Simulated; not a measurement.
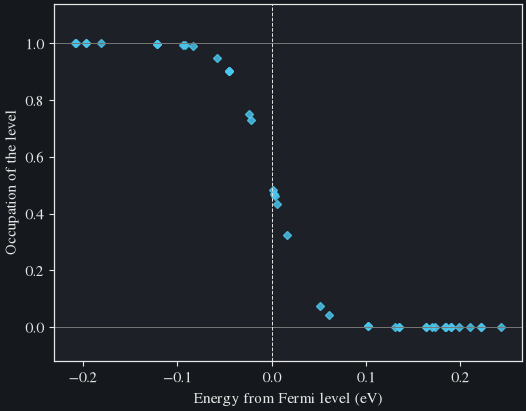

Occupations of the one-electron levels of the k mesh against their energy, from a run on Li, space group P6_3/mmc (No. 194), 4 atoms in the cell, with the program.

**Name the smearing function and its width.**

Gaussian smearing with a width of 0.05 eV. The occupations stay between 0 and 1 and die off fast, as an error function; the slope at the Fermi level is 1/(√π × width).

The run behind this (4 atoms in its input) took 20 s of wall time on one thread of Arm Neoverse V1. The host was shared with other jobs. The program was a development build.
